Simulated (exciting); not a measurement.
# The S L₂,₃ absorption edge of Na₂S: the core exciton

Na₂S in the cubic space group Fm3̄m, a = 6.547 Å. The absorbing S atom has eight Na at 2.83 Å as nearest neighbours. The all-electron program exciting solved the Bethe–Salpeter equation for the S L₂,₃ edge on PBEsol bands, with 26 empty bands on 3 × 3 × 3 k-points and a Lorentzian half width of 0.45 eV. The curves differ in how much of the interaction between the excited electron and the core hole they keep.

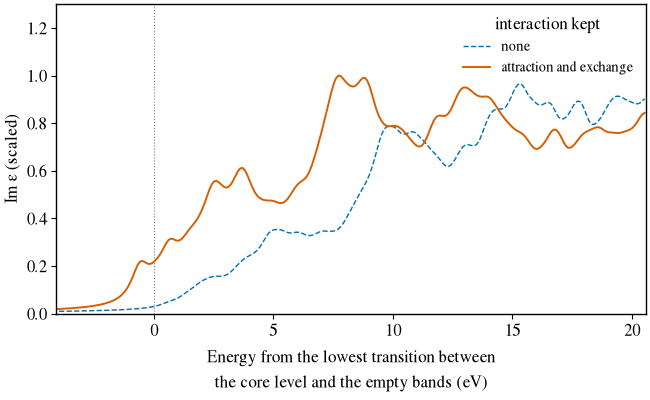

Of the absorption drawn, the part below 3 eV rises from 3 to 10 %: the attraction between the electron and the hole moves weight down. The small maximum at −0.5 eV lies under the onset: there the electron is bound to the core hole. On 27 k-points such energies aren't converged. Leaving out the exchange part of the interaction changes the curve by at most 7 % of its height. Fine structure above the first lines is partly a ripple of the mesh.

Values given without a source come from calculations.

Measured cost of this study's runs, whether or not they are used above (exciting, PBEsol, LAPW, Na2S, 3 atoms), on shared hosts:

| run | k-mesh | empty bands | hardware | runs | wall time |
| --- | --- | --- | --- | --- | --- |
| SCF | 4×4×4 | – | 2 MPI ranks of Arm Neoverse V2 | 2 | 15 s each |
| core-level BSE | 3×3×3 | 26 | 2 MPI ranks of Arm Neoverse V2 | 1 | 16 min |
| independent-particle core spectrum, from stored matrix elements | 3×3×3 | 26 | 2 threads of Arm Neoverse V2 | 1 | 1.5 s |
| core-level BSE without exchange, from stored matrix elements | 3×3×3 | 26 | 2 threads of Arm Neoverse V2 | 1 | 56 s |

Each time is that of one step. Some steps read the files of earlier runs, which need not all be listed here.
